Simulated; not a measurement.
# Charge state −1 of Y_Zr in ZrO2 (P2_1/c), part 2 of 2

Wanted: the geometry of Y_Zr at charge −1 in ZrO2 (P2_1/c), and the states that it brings. We take a cell of 96 host atoms with 1 Zr taken out and 1 Y put in.

Plane-wave PAW DFT, r2SCAN; relaxation and single points of a defect supercell at fixed charge in a uniform background.

So far: The starting structure; Geometry, r2SCAN.

## 3. Single point

Level of this step: plane-wave PAW DFT, r2SCAN; single point of a charged defect supercell on the structure relaxed with r2SCAN; PAW set soft_1.

The relaxed structure is kept and the sampling changed to a 2×2×2 shifted mesh. This run also reports how far each state near the gap is spread.

The sampling is now a 2×2×2 shifted mesh.

File qm1.point/input.yaml:

```yaml
crystal:
  checkpoint: "../qm1.relax.run"
  host: checkpoint
total_charge: -1
basis:
  ecutwfc: 500
  xc_grid: 2
hamiltonian:
  xc: r2scan
  pseudopotentials: { kind: paw, paw: { folder: soft_1 } }
kpoints:
  mp_grid: { grid: [2, 2, 2], shift: [0.5, 0.5, 0.5] }
scf:
  occupations: { method: fermi_dirac, width: 0.01 }
  max_iter: 60
output:
  forces: true
  eigenvalues: true
  charged_corrections:
    epsilon: [[5.41, 0.0, 0.17], [0.0, 5.46, 0.0], [0.17, 0.0, 5.06]]
    static_epsilon: [[24.57, 0.0, 1.56], [0.0, 22.75, 0.0], [1.56, 0.0, 17.9]]
    defect_position: [0.638072, 0.521056, 0.60488]
  eigenstates: { localisation: true }
  populations: true
  band_densities: [{ bands: [v1, v1] }, { bands: [c1, c1] }]
  write_density: true
  write_potential: true
  volumetric_format: npy
  elf: true
checkpoint:
  read: "../qm1.relax.run"
  write: "../qm1.point.run"
  compress: false
  write_wavefunctions: false
  write_every: 100000
```

On the command line:

```sh
> dft run input.yaml --threads 4 --pin off --max-ram 15073MiB --backend cpu --events-out ev --progress --plain --runs-dir out
```

Numbers of over 12 decimals in the logs are rounded to 6 here.

Output:

```text
[...]
crystal.checkpoint: the structure is that of <dir>, a `relax` run, at its step 5: its result, under r2scan at a charge of -1 e; 96 atoms read, 0 with a starting moment; crystal.structure_sha256 for this input is
[...]
Crystal: 96 atoms, lattice volume = 1132.759 Å³
Basis set: ecut = 500 eV, 28759 PW (Γ), exchange–correlation on 160×160×160 points (8 copies of the dense FFT grid, shifted against one another)
Bands: 480, of which v1, the nominal top of the filled ones, is band 384 counted from 1 (383 counted from 0)
Symmetry: 1 space group operations
[...]
k-points: 4 of 8 (time reversal used)
[...]
Stability of the state it starts from, as read at its close in the unpolarized treatment: not read negative (Ritz values of 1 − χ₀K, real part plus size of imaginary part, from 0.96 to 1.7, by its mixing steps under no symmetry)
[...]
SCF iter   4: F=-170476.264407 eV  HF=-170476.264407 eV  |F-HF|=8.59e-9  |Δ(HF+E_count)|=   8.96e-9  Δρ=1.70e-6  dr2=1.85e-8  dr2_τ=1.91e-9  ethr=1.30e-11  ⟨swp⟩=10.5  Hψ=12231  notcnv=0
SCF 1 converged in 4 iterations: F = -170476.264407 eV  dr2 = 1.85e-8
[...]
SCF converged after 4 iterations
Free energy (F): -170476.264407 eV
[...]
Internal energy: -170476.264407 eV  (E = F + TS)
E sigma→0 (E₀):  -170476.264407 eV
Fermi energy:    12.108442 eV
[...]
--- Forces (eV/Å), atoms counted from 1 ---
  atom   1  Zr     0.00220625    -0.00712176    -0.00159445
  atom   2  Zr    -0.00393139     0.00726156    -0.00446572
  [... 21 atoms left out ...]
  atom  24  O      0.00161635     0.00424816    -0.00114129
  [... 33 atoms left out ...]
  atom  58  O     -0.00511183     0.00484117    -0.00533903
  [... 9 atoms left out ...]
  atom  68  O      0.00252865     0.00052851     0.00403077
  [... 6 atoms left out ...]
  atom  75  Zr     0.00232636    -0.00645070    -0.01056335
  [... 1 atom left out ...]
  atom  77  O     -0.00105453     0.00694244     0.00048831
  [... 10 atoms left out ...]
  atom  88  Y     -0.00868462     0.00440662     0.00072797
  [... 1 atom left out ...]
  atom  90  O      0.00282810    -0.00161052    -0.00483296
  atom  91  O      0.00274706    -0.00172253     0.00371743
  [... 1 atom left out ...]
  atom  93  O      0.00653730     0.00854173    -0.00317165
  [... 3 atoms left out ...]
  max |Σ_I F_I| component: 7.33e-4 eV/Å
[...]
F Makov-Payne    = n/a  (the rows are of the electrons' constant alone; dft place-levels tells what screens the charge)
[...]
--- Band table (eV) ---
[...]
[... further k-points left out ...]
--- Löwdin populations: 96 sites ---
  site symbol       q [e]
     0     Zr     10.4605
     1     Zr     10.4593
  [... 21 atoms left out ...]
    23      O      6.6860
  [... 33 atoms left out ...]
    57      O      6.7302
  [... 9 atoms left out ...]
    67      O      6.7329
  [... 6 atoms left out ...]
    74     Zr     10.4644
  [... 1 atom left out ...]
    76      O      6.6912
  [... 10 atoms left out ...]
    87      Y      9.8930
  [... 1 atom left out ...]
    89      O      6.6862
    90      O      6.7432
  [... 1 atom left out ...]
    92      O      6.7429
  [... 3 atoms left out ...]
  spilling = 0.004165 (of n_electrons = 768.000000)
--- Band densities, each state counted as filled ---
  window                                       electrons  max residual (eV)  cut levels
  bands: [v1, v1]                               2.000000             3.2e-9           0
  bands: [c1, c1]                               2.000000             1.0e-4           0
```

The job ended after 4 min (4 threads of Arm Neoverse V2, shared host; peak memory 11 GiB; 16 min of CPU time).

In the SCF lines HF is the Harris–Foulkes energy and dr2 the Hartree energy of the density residual, in eV; the loop may stop once dr2 is under the threshold and the program's other checks hold. Hψ counts applications of the Hamiltonian.

Under r2SCAN at a 2×2×2 shifted mesh the largest force component on this structure is 0.01 eV/Å.

From eigenstates.tsv, first k-point; energies on the run's zero. The participation number counts the atoms that a state is spread over, of 96; bands count from 0.

```
spin  band  energy (eV)  occupation  participation  largest share on  share
both   378        9.602        2.00           45.2               O90   0.05
both   379        9.608        2.00           46.8               O23   0.05
both   380        9.709        2.00           47.8               O24   0.06
both   381        9.736        2.00           39.6               O90   0.05
both   382        9.885        2.00           26.0               O71   0.06
both   383        9.928        2.00           25.3               O77   0.07
both   384       14.305        0.00           59.5              Zr28   0.03
both   385       14.407        0.00           62.0              Zr16   0.03
both   386       14.521        0.00           59.8               Zr4   0.04
both   387       14.605        0.00           51.9              Zr40   0.04
both   388       14.628        0.00           42.0              Zr39   0.05
```

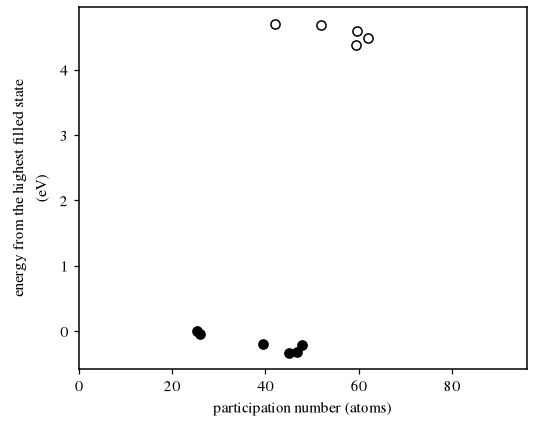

States next to the filling edge at the first k-point: energy against spread. Filled marks are occupied, open marks empty.

Under r2SCAN at the first k-point of a 2×2×2 shifted mesh, the highest filled state is spread over 25 of 96 atoms, and the lowest empty one, 4.38 eV above it, is spread over 60 of 96 atoms.

Valence electrons by atom (Löwdin), nearest atoms first, with the excess over far atoms of the same element, which can also hold differences between inequivalent host sites (the log counts sites from 0):

```
atom  distance from the centre (Å)  electrons  excess
 Y88                          0.04      9.893       -
 O90                          2.15      6.686  -0.047
 O24                          2.19      6.686  -0.047
 O77                          2.27      6.691  -0.042
 O68                          2.28      6.733   0.000
 O91                          2.28      6.743   0.010
 O93                          2.34      6.743   0.010
 O58                          2.35      6.730  -0.003
```

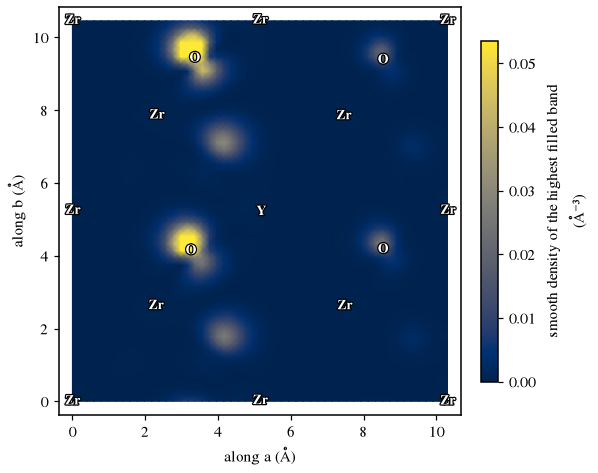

Smooth density of the highest filled band in the ab plane at fractional z = 0.605, through the centre, with atoms of Zr and O and Y within 0.45 Å of it.

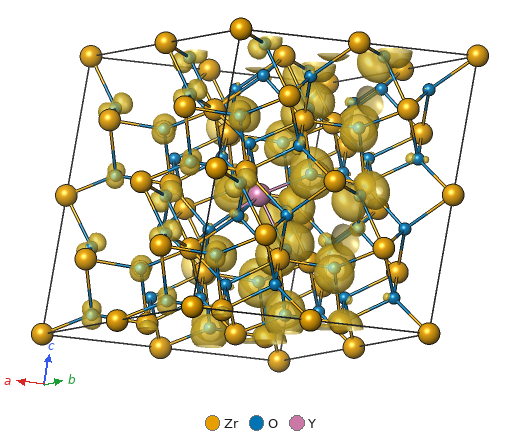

Surface of smooth density of the highest filled band = 0.007 Å⁻³, which holds about 70 % of the integral of its size. Bonds to atoms that aren't drawn are left out.

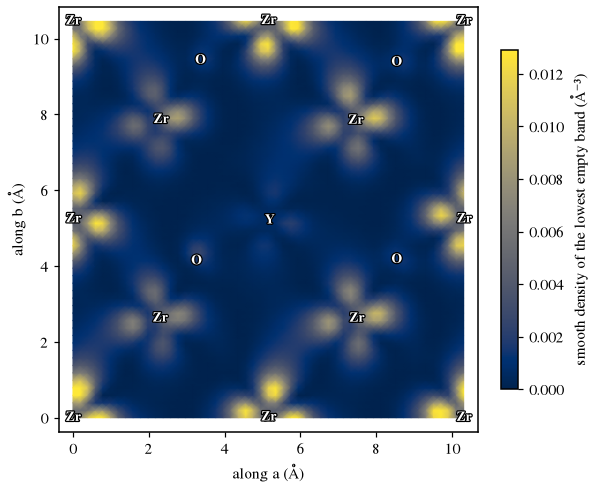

Smooth density of the lowest empty band in the ab plane at fractional z = 0.605, through the centre, with atoms of Zr and O and Y within 0.45 Å of it.

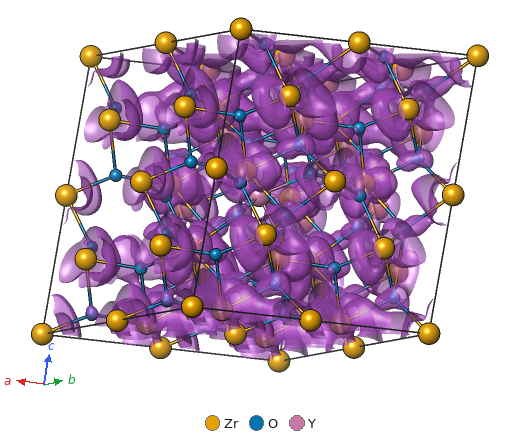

Surface of smooth density of the lowest empty band = 0.0022 Å⁻³, which holds about 70 % of the integral of its size. Bonds to atoms that aren't drawn are left out.

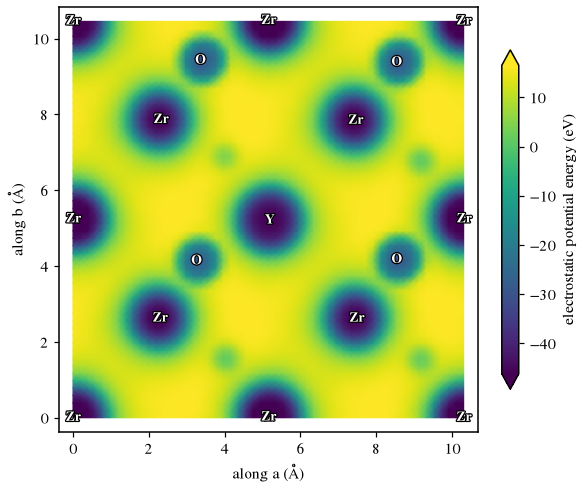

Electrostatic potential energy in the ab plane at fractional z = 0.605, through the centre, with atoms of Zr and O and Y within 0.45 Å of it. With pseudopotentials it is smooth inside the atoms' cores, unlike the true potential.

From the caveats of place-levels on the r2SCAN run of this state at a 2×2×2 shifted mesh, each cut to its opening words:

- charge −1: it parts from the run at its places by a charge that spreads by about 4.6 Å along one vector (1.8 Å or more is wide), by its potential at epsilon [[5.41, 0, [...]
- charge −1: its displacements don't fall off away from the defect: farther atoms stand 0.011 Å off the host's places

## 4. Summary of results

```yaml
charge: −1
total_moment: none, the run has no spin polarisation
energy_gained_in_the_first_finished_relaxation_of_this_state_as_set_up: 2.94 eV, from the randomly displaced start
largest_displacement_from_the_ideal_sites: 0.13 Å
neighbours_of_y88: O 2.17, O 2.18, O 2.25, O 2.29, O 2.29, O 2.33, O 2.35 Å
move_of_y88_off_its_site: 0.04 Å
highest_filled_state_at_the_first_k_point: spread over 25 of 96 atoms
lowest_empty_state_at_the_first_k_point: 4.38 eV above it, spread over 60 of 96 atoms
```

What this shows: At charge −1 the cell relaxes by 2.94 eV from its start (a figure that depends in part on that start) in its first finished relaxation; after the last one (r2SCAN) atoms stand up to 0.13 Å from the ideal sites; at the first k-point the highest filled state is spread over 25 of 96 atoms and the lowest empty one lies 4.38 eV above it. place-levels (r2SCAN) holds charge −1 at 0 μB, and puts (0/−1) at 0.03 eV above the valence top, with a gap of 4.16 eV. The energy fell by 2.940 eV from the randomly displaced start; against the sites as typed, O24 ends farthest off, by 0.13 Å. Against a neutral run at the same places, place-levels reads the difference in charge as wide (4.61 Å where it is widest against the cell, wide from 1.82 Å); the carrier so read can be that of either run. Limits: r2SCAN makes the gap too small and tends to spread out bound carriers.

[Logs are printed without paths, hosts, clocks, repeated set-up lines and the standing remarks that a program may print on its own settings, such as how far it seeks lower states.]

[Hosts, paths, dates, database ids (printed as entryN), source tags and the programs' standing remarks are cut or masked in the printed files.]

[A defect's name tells the site on which it was built; relaxed atoms can leave that site.]

[For some hosts the program warned that the k-mesh of the response run may be too coarse for force constants and the static dielectric constant; such warnings are not shown here.]
